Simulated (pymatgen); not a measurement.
# CaHI: X-ray and neutron lines compared

CaHI (space group P4/nmm, No. 129), a = 4.071 Å and c = 8.941 Å. Both patterns were computed from this one structure by kinematic theory, for X-rays of 0.7293 Å and neutrons of 1.5402 Å (nuclear scattering alone). The axis Q = 4π sin θ/λ doesn’t depend on the wavelength, so lines of the same planes stand at the same place.

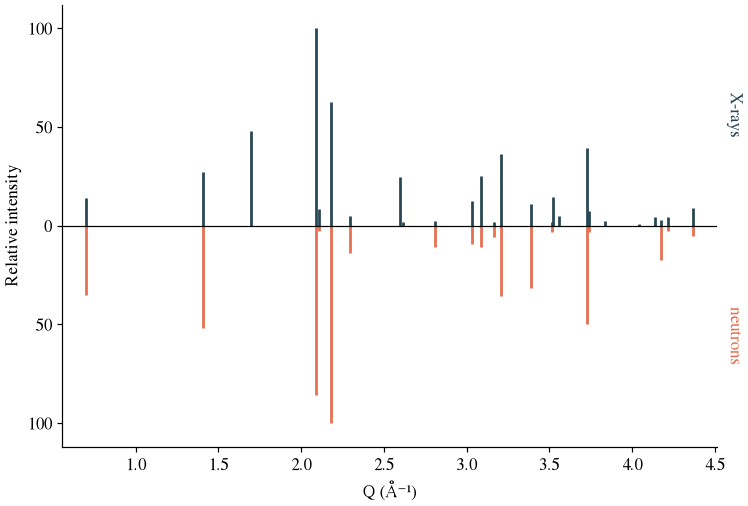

In the range that both cover, (102) (d = 3.010 Å) is the strongest line with X-rays and (110) (d = 2.879 Å) with neutrons. (110) goes from 63 % with X-rays to 100 % with neutrons. X-rays scatter from electrons, so I with 53 of them outweighs H with 1, and the atoms' scattering falls off towards high Q. Neutrons scatter from nuclei, without such a fall-off, and with scattering lengths that have nothing to do with the number of electrons: 5.3 fm for I, 4.7 fm for Ca and −3.7 fm for H. The negative sign of H means a phase opposite to that of the other nuclei. The X-ray pattern was computed with the atoms at rest, the neutron pattern with B factors of 1.3 to 2.1 Å². Both patterns are scaled to their strongest line in the range shown; lines under about 2 % are missing.

Measured cost of the runs behind these results (pymatgen, CaHI), all on 1 thread of Intel Xeon 6975P-C (Granite Rapids), shared host:

| run | wall time |
| --- | --- |
| X-ray powder pattern | 1.1 s |
| neutron powder pattern | 1.2 s |
